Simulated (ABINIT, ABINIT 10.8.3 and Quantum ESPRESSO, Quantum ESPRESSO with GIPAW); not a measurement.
# TlI in space group Pm-3m: GIPAW and the converse approach side by side

Aim: the absolute shielding of each site of TlI in space group Pm-3m by linear response (GIPAW) and by the converse method, at several levels.

Program: ABINIT 10.8.3 and Quantum ESPRESSO with GIPAW. Level of theory: DFT, plane-wave PAW; levels as the steps name them. Results are calculated unless marked as measured.

The database entry behind the starting cell differs from later determinations by our own check (0.1 to 0.3 % short, probably kX units), so it need not match the best structure at ambient conditions.

### Step 1. Starting point

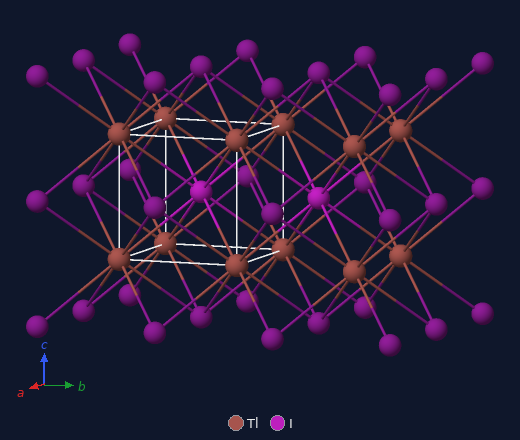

The starting structure, seen slightly off an axis (thallium brown, iodine pink). 1×2×1 cells are drawn. Some periodic images of atoms are drawn too.

### Step 2. GIPAW: ground state

The first road is linear response to a uniform field, which keeps the symmetry and yields every site at once.

A patched development version of Quantum ESPRESSO; PAW files made with ld1.x from the pslibrary 1.0.0 recipes.

scf.in reads:

```
&control
  calculation = 'scf'
  prefix = 'x'
  outdir = './tmp/'
  pseudo_dir = './'
/
&system
  ibrav = 0
  nat = 2
  ntyp = 2
  ecutwfc = 55
  ecutrho = 330
  nbnd = 12
/
&electrons
  conv_thr = 1.0d-10
  mixing_beta = 0.7
  electron_maxstep = 100
/
ATOMIC_SPECIES
  Tl 204.380 Tl.pbe-dn-kjpaw_psl.1.0.0-gipaw.UPF
  I 126.904 I.pbe-n-kjpaw_psl.1.0.0-gipaw.UPF
CELL_PARAMETERS angstrom
  4.19800000 0.00000000 0.00000000
  0.00000000 4.19800000 0.00000000
  0.00000000 0.00000000 4.19800000
ATOMIC_POSITIONS crystal
  Tl 0.00000000 0.00000000 0.00000000
  I 0.50000000 0.50000000 0.50000000
K_POINTS automatic
  5 5 5 0 0 0
```

Run with:

```sh
$ mpirun -np 4 pw.x -nk 4 -in scf.in > scf.out
```

Numbers of over 12 decimals in the logs are rounded to 6 here.

Output:

```text
[...]
as large as its charge; the limit is 4.5
     Functions over the limit replaced by smooth ones with the moment of the charge, as mend_augmentation asks: 1
     This moves results (see INPUT_PW). Waves and levels in the save fit builds from 8.0dev_s219 on
     using ibrav=0 with symmetry is DISCOURAGED, use correct ibrav instead

     bravais-lattice index     =            0
     lattice parameter (alat)  =       7.9331  a.u.
     unit-cell volume          =     499.2567 (a.u.)^3
     number of atoms/cell      =            2
     number of atomic types    =            2
     number of electrons       =        20.00
     number of Kohn-Sham states=           12
     kinetic-energy cutoff     =      55.0000  Ry
     charge density cutoff     =     330.0000  Ry
     scf convergence threshold =      1.0E-10
     mixing beta               =       0.7000
     number of iterations used =            8  plain     mixing
     Exchange-correlation= SLA-PW-PBX-PBC
                           (   1   4   3   4   0   0   0)
[...]
Tl               13.00   204.38000     Tl( 1.00)
     I                 7.00   126.90400     I ( 1.00)

     48 Sym. Ops., with inversion, found
[...]
number of k points=    10
[...]
Dense  grid:    50685 G-vectors     FFT dimensions: (  45,  45,  45)

     Smooth grid:    27609 G-vectors     FFT dimensions: (  40,  40,  40)

     Initial potential from superposition of free atoms

     starting charge      19.9951, renormalised to      20.0000
     Starting wfcs are   13 randomized atomic wfcs

     Self-consistent Calculation

     iteration #  1     ecut=    55.00 Ry     beta= 0.70
     Davidson diagonalization with overlap
     ethr =  1.00E-02,  avg # of iterations =  2.1

     Threshold (ethr) on eigenvalues was too large:
     Diagonalizing with lowered threshold

     Davidson diagonalization with overlap
     ethr =  1.76E-04,  avg # of iterations =  3.3

     total energy              =   -1215.74448983 Ry
     estimated scf accuracy    <       0.03368342 Ry

     iteration #  2     ecut=    55.00 Ry     beta= 0.70
     Davidson diagonalization with overlap
     ethr =  1.68E-04,  avg # of iterations =  2.5

     total energy              =   -1215.75469867 Ry
     estimated scf accuracy    <       0.01114616 Ry

     iteration #  3     ecut=    55.00 Ry     beta= 0.70
[...]
total energy              =   -1215.75703720 Ry
     estimated scf accuracy    <       0.00012758 Ry

[...]
total energy              =   -1215.75713339 Ry
[...]
iteration #  9     ecut=    55.00 Ry     beta= 0.70
     Davidson diagonalization with overlap
     ethr =  4.06E-11,  avg # of iterations =  2.1

     total energy              =   -1215.75713339 Ry
     estimated scf accuracy    <          1.9E-09 Ry

     iteration # 10     ecut=    55.00 Ry     beta= 0.70
     Davidson diagonalization with overlap
     ethr =  9.27E-12,  avg # of iterations =  2.7

     The highest empty levels of an scf can be off by 1 eV or more

     End of self-consistent calculation
     [one-electron energies left out]

     highest occupied, lowest unoccupied level (ev):     5.1254    7.2745

!    total energy              =   -1215.75713339 Ry
     total all-electron energy =    -54725.038910 Ry
     estimated scf accuracy    <          8.6E-13 Ry

     The total energy is the sum of the following terms:
     one-electron contribution =     -30.56240651 Ry
     hartree contribution      =      30.24652717 Ry
     xc contribution           =     -48.20367924 Ry
     ewald contribution        =     -96.36662363 Ry
     one-center paw contrib.   =   -1070.87095117 Ry

     convergence has been achieved in  10 iterations
[...]
JOB DONE.
```

Wall time 7.7 s (4 MPI ranks of Arm Neoverse V1, shared host); peak memory 0.44 GiB; 31 s of CPU time.

### Step 3. GIPAW: response

nmr.in reads:

```
&inputgipaw
  job = 'nmr'
  prefix = 'x'
  tmp_dir = './tmp/'
  restart_mode = 'from_scratch'
  verbosity = 'low'
  q_gipaw = 0.01
  spline_ps = .true.
  conv_threshold = 1.0d-11
  use_nmr_macroscopic_shape = .false.
  pawproj(1) = .true.
  pawproj(2) = .true.
/
```

Run with:

```sh
$ mpirun -np 4 gipaw.x -in nmr.in > nmr.out
```

Output:

```text
[banner, memory and clock lines left out]
[a note of our patched build left out]

     Parallelizing q-star over 1 images

     IMPORTANT: XC functional enforced from input :
     Exchange-correlation= PBE
                           (   1   4   3   4   0   0   0)
     Any further DFT definition will be discarded
     Please, verify this is what you really want

     In I.pbe-n-kjpaw_psl.1.0.0-gipaw.UPF the largest augmentation function (projectors 1 and 4, L = 1) is 6.9 times
     as large as its charge; the limit is 4.5
     Functions over the limit replaced by smooth ones with the moment of the charge, as in the saved run: 1

[...]
alpha_pv=     23.4077 eV

     spline_ps is .false., expect some extrapolation errors

     q-space interpolation up to    66.00 Rydberg

     GIPAW job: nmr
     NMR macroscopic correction: no
[...]
Computing the magnetic susceptibility     isolve=0    ethr=  0.1000E-10
     Starting from scratch
     k-point #    1 of    10      pool #  1    cpu time:       0.9
[...]
End of magnetic susceptibility calculation

     f-sum rule (1st term):
           -20.3188          0.0000          0.0000
             0.0000        -20.3188          0.0000
             0.0000          0.0000        -20.3188

     f-sum rule (2nd term):
             0.0059          0.0000          0.0000
             0.0000          0.0059          0.0000
             0.0000          0.0000          0.0059

     f-sum rule (should be   -20.2886):
           -20.3129          0.0000          0.0000
             0.0000        -20.3129          0.0000
             0.0000          0.0000        -20.3129

[... susceptibilities left out ...]
     Contributions to the NMR chemical shifts: -------------------------------

     Macroscopic shape contribution in ppm:                    0.00
             0.0000          0.0000          0.0000
             0.0000          0.0000          0.0000
             0.0000          0.0000          0.0000

     Core contribution in ppm:

     Atom  1  Tl  pos: (  0.000000  0.000000  0.000000)  core sigma:       10874.08
     Atom  2  I   pos: (  0.500000  0.500000  0.500000)  core sigma:        5697.05

     Bare contribution in ppm:

     Atom  1  Tl  pos: (  0.000000  0.000000  0.000000)  bare sigma:         125.53
[...]
Atom  2  I   pos: (  0.500000  0.500000  0.500000)  bare sigma:          27.84
[...]
Diamagnetic contribution in ppm:

     Atom  1  Tl  pos: (  0.000000  0.000000  0.000000)  dia sigma:          31.59
[...]
Atom  2  I   pos: (  0.500000  0.500000  0.500000)  dia sigma:          -1.89
[...]
Paramagnetic contribution in ppm:

     Atom  1  Tl  pos: (  0.000000  0.000000  0.000000)  para sigma:        -524.91
[...]
Atom  2  I   pos: (  0.500000  0.500000  0.500000)  para sigma:       -3780.52
[...]
Paramagnetic US occ-occ contribution in ppm:

     Atom  1  Tl  pos: (  0.000000  0.000000  0.000000)  para_oo sigma:          -0.57
[...]
Atom  2  I   pos: (  0.500000  0.500000  0.500000)  para_oo sigma:           1.66
[...]
Paramagnetic US L_R Q_R contribution in ppm:

     Atom  1  Tl  pos: (  0.000000  0.000000  0.000000)  para_lq sigma:       -1913.83
[...]
Atom  2  I   pos: (  0.500000  0.500000  0.500000)  para_lq sigma:         881.61
[...]
Total NMR chemical shifts in ppm: ---------------------------------------
     (adopting the Simpson convention for anisotropy and asymmetry)-----------

     Atom  1  Tl  pos: (  0.000000  0.000000  0.000000)  Total sigma:        8591.88
[...]
Tl      1    anisotropy:     -0.00    eta:    0.0000
[...]
Atom  2  I   pos: (  0.500000  0.500000  0.500000)  Total sigma:        2825.74
[...]
I       2    anisotropy:      0.00    eta:    0.0000
[...]
```

Elapsed: 38 s, on 4 MPI ranks; peak memory 0.33 GiB; 2.6 min of CPU time.

### Step 4. Converse method: dipole on Tl1; PBE, zora 0, 18 Ha, 6×6×6 (shifted)

A nuclear dipole of one atomic unit is put on one atom. The ground state with the dipole is followed by the k-derivatives of the wave functions, and the induced orbital moment, with its sign turned, is the shielding tensor applied to the dipole's direction; the site's symmetry gives the rest. The dipole breaks time reversal, so the whole zone is sampled. JTH 2.0 datasets hold the cores' Lamb term.

run.abi reads:

```
ndtset 2
acell 3*1.0 Angstrom
rprim
  4.19800000 0.00000000 0.00000000
  0.00000000 4.19800000 0.00000000
  0.00000000 0.00000000 4.19800000
natom 2
ntypat 2
znucl 81 53
typat 1 2
xred
  0.00000000 0.00000000 0.00000000
  0.50000000 0.50000000 0.50000000
pseudos "Tl_PBE_JTH.xml, I_PBE_JTH.xml"
ecut 18
pawecutdg 36
pawovlp -1
kptopt 3
ngkpt 6 6 6
nshiftk 1
shiftk 0.5 0.5 0.5
nband 10
occopt 1
nsym 1
symmorphi 0
istwfk *1
chkprim 0
chksymbreak 0
chksymtnons 0
optforces 0
optstress 0
pawcpxocc 2
usexcnhat 0
paral_atom 0
paral_kgb 0
prtden 0
prteig 0
prtebands 0
prtgsr 0
natnd 1
iatnd 1
atndlist 1 0 0
tolvrs1 1d-11
nstep1 50
rfddk2 1
rfdir2 1 1 1
iscf2 -3
getwfk2 -1
orbmag2 2
tolwfr2 1d-18
nstep2 30
prtwf2 0
```

Run with:

```sh
$ abinit run.abi > log
```

Output:

```text
DATASET    1 : space group P1 (#  1); Bravais aP (primitive triclinic)
[...]
Values of the parameters that define the memory need for DATASET  1.
     intxc =       0    ionmov =       0      iscf =      17    lmnmax =      18
     lnmax =       6     mgfft =      32  mpssoang =       3    mqgrid =    3001
     natom =       2  nloc_mem =       2    nspden =       1   nspinor =       1
    nsppol =       1      nsym =       1    n1xccc =       1    ntypat =       2
    occopt =       1   xclevel =       2
       mpw =        1832          nfft =       32768          nkpt =         216
 PAW method is used; the additional fine FFT grid is defined by:
   mgfftf=        45    nfftf =     91125
[...]
DATASET    2 : space group P1 (#  1); Bravais aP (primitive triclinic)
[...]
Values of the parameters that define the memory need for DATASET  2 (RF).
     intxc =       0      iscf =      -3    lmnmax =      18     lnmax =       6
     mgfft =      32  mpssoang =       3    mqgrid =    3001     natom =       2
  nloc_mem =       2    nspden =       1   nspinor =       1    nsppol =       1
      nsym =       1    n1xccc =       1    ntypat =       2    occopt =       1
   xclevel =       2
      nfft =       32768          nkpt =         216
[...]
acell      1.8897261259E+00  1.8897261259E+00  1.8897261259E+00 Bohr
              amu      2.04383300E+02  1.26904470E+02
         atndlist      1.0000000000E+00  0.0000000000E+00  0.0000000000E+00
[...]
ecut      1.80000000E+01 Hartree
           getwfk1          0
           getwfk2         -1
            iatnd        1    0
             iscf1         17
             iscf2         -3
              ixc     -101130
           jdtset        1    2
     [kpt list left out]
           kptopt           3
         kptrlatt        6    0    0      0    6    0      0    0    6
[...]
natnd           1
            natom           2
            nband          10
           ndtset           2
            ngfft          32      32      32
          ngfftdg          45      45      45
             nkpt         216
            nstep1         50
            nstep2         30
             nsym           1
           ntypat           2
        nucdipmom      1.0000000000E+00  0.0000000000E+00  0.0000000000E+00
[...]
occ      2.000000  2.000000  2.000000  2.000000  2.000000  2.000000
[...]
optforces           0
        optstress           0
           orbmag1          0
           orbmag2          2
        pawcpxocc           2
        pawecutdg      3.60000000E+01 Hartree
          pawovlp     -1.0000000000E+00
[...]
rfddk1          0
            rfddk2          1
            rprim      4.1980000000E+00  0.0000000000E+00  0.0000000000E+00
[...]
shiftk      5.00000000E-01  5.00000000E-01  5.00000000E-01
          spgroup           1
        symmorphi           0
           tolvrs1     1.00000000E-11
           tolvrs2     0.00000000E+00
           tolwfr1     0.00000000E+00
           tolwfr2     1.00000000E-18
            typat      1  2
        usexcnhat           0
           useylm           1
     [wtk list left out]
[...]
xred      0.0000000000E+00  0.0000000000E+00  0.0000000000E+00
[...]
znucl       81.00000   53.00000
[...]
dimensions: {natom: 2, nkpt: 216, mband: 10, nsppol: 1, nspinor: 1, nspden: 1, mpw: 1832, }
cutoff_energies: {ecut:  18.0, pawecutdg:  36.0, }
electrons: {nelect:   2.00000000E+01, charge:   0.00000000E+00, occopt:   1.00000000E+00, tsmear:   1.00000000E-02, }
[...]
Unit cell volume ucvol=  4.9925670E+02 bohr^3
[...]
Coarse grid specifications (used for wave-functions):
[...]
Fine grid specifications (used for densities):
[...]
2.11572115E+03                                ecore*ucvol(ha*bohr**3)
[...]
solver: {iscf: 17, nstep: 50, nline: 4, wfoptalg: 10, }
tolerances: {tolvrs: 1.00E-11, }
[...]
ETOT  1  -62.188239762084    -6.219E+01 1.298E+00 1.328E+00
 ETOT  2  -62.966099986655    -7.779E-01 2.477E-01 1.638E+00
 ETOT  3  -62.955261630066     1.084E-02 1.213E-01 6.794E-01
 ETOT  4  -62.949758538531     5.503E-03 4.339E-04 2.850E-01
 ETOT  5  -62.947440329481     2.318E-03 2.723E-04 1.057E-01
 ETOT  6  -62.945966712246     1.474E-03 7.568E-04 2.128E-03
 ETOT  7  -62.946137076256    -1.704E-04 5.129E-05 5.619E-04
 ETOT  8  -62.946152511231    -1.543E-05 1.588E-05 2.430E-04
 ETOT  9  -62.946153329426    -8.182E-07 2.578E-06 1.760E-04
 ETOT 10  -62.946152145608     1.184E-06 5.814E-07 6.006E-05
 ETOT 11  -62.946151858129     2.875E-07 1.812E-07 1.987E-05
 ETOT 12  -62.946151808555     4.957E-08 7.858E-08 7.233E-06
 ETOT 13  -62.946151773362     3.519E-08 2.969E-08 5.988E-07
 ETOT 14  -62.946151775540    -2.179E-09 8.518E-09 4.364E-08
 ETOT 15  -62.946151775900    -3.596E-10 8.291E-10 1.176E-08
 ETOT 16  -62.946151775939    -3.863E-11 5.178E-11 1.797E-09
 ETOT 17  -62.946151775964    -2.527E-11 6.747E-12 6.376E-11
[...]
f-sum rule ratio=    6.8302314425E-01
 Expectation of eigenvalue derivatives (hartree) for nkpt= 216  k points:
  (in case of degenerate eigenvalues, averaged derivative)
 [levels by k-point left out]

 Nine components of 2nd-order total energy (hartree) are
 1,2,3: 0th-order hamiltonian combined with 1st-order wavefunctions
     kin0=   2.25499253E+01 eigvalue=   4.33446619E+00  local=  -1.16727399E+01  nclr dpl0=  -1.87149234E-07
 4,5,6: 1st-order hamiltonian combined with 1st and 0th-order wfs
     kin1=  -1.71384896E+01  Hartree=   0.00000000E+00     xc=   0.00000000E+00  nclr dpl1=   0.00000000E+00
 7,8,9: eventually, occupation + non-local contributions
    edocc=   0.00000000E+00     enl0=  -1.60082273E+00   enl1=  -1.01640849E+01
 10: eventually, PAW "on-site" Hxc contribution: epaw1=   0.00000000E+00
 1-10 gives the relaxation energy (to be shifted if some occ is /=2.0)
   erelax=  -1.36917458E+01
 11 Contribution from 1st-order change of wavefunctions overlap
 eovl1 =  -4.04586056E-02
  No Ewald or frozen-wf contrib.: the relaxation energy is the total one
 2DEtotal=   -0.1369174583E+02 Ha. Also 2DEtotal=   -0.372571384264E+03 eV
    (  non-var. 2DEtotal :   -1.3691745838E+01 Ha)
[...]
symkpt : not enough symmetry to change the number of k points.

 Initialisation of the first-order wave-functions :
  ireadwf=   0
[...]
solver: {iscf: -3, nstep: 30, nline: 4, wfoptalg: 10, }
tolerances: {tolwfr: 1.00E-18, }
[...]
At SCF step   19   max residual=  1.00E-18 < tolwfr=  1.00E-18 =>converged.
[...]
----iterations are completed or convergence reached----
[...]
f-sum rule ratio=    6.8302325920E-01
 Expectation of eigenvalue derivatives (hartree) for nkpt= 216  k points:
  (in case of degenerate eigenvalues, averaged derivative)
 [levels by k-point left out]

 Nine components of 2nd-order total energy (hartree) are
 1,2,3: 0th-order hamiltonian combined with 1st-order wavefunctions
     kin0=   2.25499459E+01 eigvalue=   4.33444525E+00  local=  -1.16727324E+01  nclr dpl0=  -1.34520522E-07
 4,5,6: 1st-order hamiltonian combined with 1st and 0th-order wfs
     kin1=  -1.71384925E+01  Hartree=   0.00000000E+00     xc=   0.00000000E+00  nclr dpl1=   8.17061956E-11
 7,8,9: eventually, occupation + non-local contributions
    edocc=   0.00000000E+00     enl0=  -1.60082715E+00   enl1=  -1.01640883E+01
 10: eventually, PAW "on-site" Hxc contribution: epaw1=   0.00000000E+00
 1-10 gives the relaxation energy (to be shifted if some occ is /=2.0)
   erelax=  -1.36917492E+01
 11 Contribution from 1st-order change of wavefunctions overlap
 eovl1 =  -4.04588745E-02
  No Ewald or frozen-wf contrib.: the relaxation energy is the total one
 2DEtotal=   -0.1369174924E+02 Ha. Also 2DEtotal=   -0.372571476864E+03 eV
    (  non-var. 2DEtotal :   -1.3691749240E+01 Ha)
[...]
symkpt : not enough symmetry to change the number of k points.

 Initialisation of the first-order wave-functions :
  ireadwf=   0
[...]
solver: {iscf: -3, nstep: 30, nline: 4, wfoptalg: 10, }
tolerances: {tolwfr: 1.00E-18, }
[...]
ETOT 10  -13.691749182354     -4.506E-10 4.671E-11 0.000E+00
 ETOT 11  -13.691749182410     -5.576E-11 5.905E-12 0.000E+00
 ETOT 12  -13.691749182417     -7.027E-12 7.717E-13 0.000E+00
 ETOT 13  -13.691749182418     -7.798E-13 9.732E-14 0.000E+00
 ETOT 14  -13.691749182418     -1.439E-13 1.287E-14 0.000E+00
 ETOT 15  -13.691749182418     -5.862E-14 1.615E-15 0.000E+00
 ETOT 16  -13.691749182418      1.137E-13 2.161E-16 0.000E+00
 ETOT 17  -13.691749182418     -5.329E-14 3.401E-17 0.000E+00
 ETOT 18  -13.691749182418     -3.553E-14 4.564E-18 0.000E+00
 ETOT 19  -13.691749182418      0.000E+00 9.999E-19 0.000E+00

 At SCF step   19   max residual=  1.00E-18 < tolwfr=  1.00E-18 =>converged.
[...]
----iterations are completed or convergence reached----
[...]
f-sum rule ratio=    6.8302326401E-01
 Expectation of eigenvalue derivatives (hartree) for nkpt= 216  k points:
  (in case of degenerate eigenvalues, averaged derivative)
 [levels by k-point left out]

 Nine components of 2nd-order total energy (hartree) are
 1,2,3: 0th-order hamiltonian combined with 1st-order wavefunctions
     kin0=   2.25499458E+01 eigvalue=   4.33444517E+00  local=  -1.16727321E+01  nclr dpl0=  -1.34519937E-07
 4,5,6: 1st-order hamiltonian combined with 1st and 0th-order wfs
     kin1=  -1.71384926E+01  Hartree=   0.00000000E+00     xc=   0.00000000E+00  nclr dpl1=   8.16762494E-11
 7,8,9: eventually, occupation + non-local contributions
    edocc=   0.00000000E+00     enl0=  -1.60082725E+00   enl1=  -1.01640880E+01
 10: eventually, PAW "on-site" Hxc contribution: epaw1=   0.00000000E+00
 1-10 gives the relaxation energy (to be shifted if some occ is /=2.0)
   erelax=  -1.36917492E+01
 11 Contribution from 1st-order change of wavefunctions overlap
 eovl1 =  -4.04588753E-02
  No Ewald or frozen-wf contrib.: the relaxation energy is the total one
 2DEtotal=   -0.1369174918E+02 Ha. Also 2DEtotal=   -0.372571475386E+03 eV
    (  non-var. 2DEtotal :   -1.3691749186E+01 Ha)
[...]
Orbital magnetic moment computed with DFPT derivative wavefunctions

 Orbital magnetic moment, Cartesian directions :
 -8.68781541E-03 -2.41533952E-09 -4.58168769E-09

 Chern vector, Cartesian directions :
  1.60398837E-06  1.41545374E-11  1.42531518E-12

 Orbital magnetic moment, term-by-term breakdown :
     rho(1) CC :  -4.75218088E-03  2.08654003E-09 -6.97634798E-10
    rho(1) VV1 :  -8.84104991E-05  1.18331582E-09 -3.04923432E-09
    rho(1) VV2 :   3.44009436E-06 -5.06561459E-10  2.53476238E-10
     rho(0) NL :   2.37516699E-03 -4.76200631E-09  1.26925948E-09
   <L_R> terms :   4.79203831E-03 -4.16610128E-10 -2.35752903E-09
 <A0.An> terms :  -1.43681919E-04 -1.74647606E-14 -2.52563959E-14
    Lamb terms :  -1.08741875E-02  0.00000000E+00  0.00000000E+00
 Chern vector, term-by-term breakdown :
  Ch CC :   2.35235700E-06  2.15112932E-11 -1.72248484E-11
 Ch vv1 :  -7.48368635E-07 -7.35675577E-12  1.86501635E-11
 Ch vv2 :   5.68438517E-21  4.55955514E-21  3.78610255E-21
[...]
---- first-order wavefunction calculations are completed ----

 respfn : d/dk was computed, but no 2DTE, so no DDB output.

== END DATASET(S) ==

[key lines of the parts left out:]
Total energy DC (eV): -7.44572168283227E+05
```

Along the dipole the shielding is 8687.8 ppm. The Chern vector, which should vanish, has length 1.6e-06. In mesh series on salts like this, lengths over 2.5e-7 went with errors from several ppm on light ions to many hundreds on heavy ones, so the run counts as not converged.

[end of part 1 of 2]

[Banner, clock, file and dataset-listing lines were taken out of the logs.]

[Logs are printed without paths, hosts, clocks, repeated set-up lines and the standing remarks that a program may print on its own settings, such as how far it seeks lower states.]

[Hosts, paths, dates, database ids (printed as entryN), source tags and the programs' standing remarks are cut or masked in the printed files.]

[This study's Quantum ESPRESSO runs used a patched development version (8.0dev).]
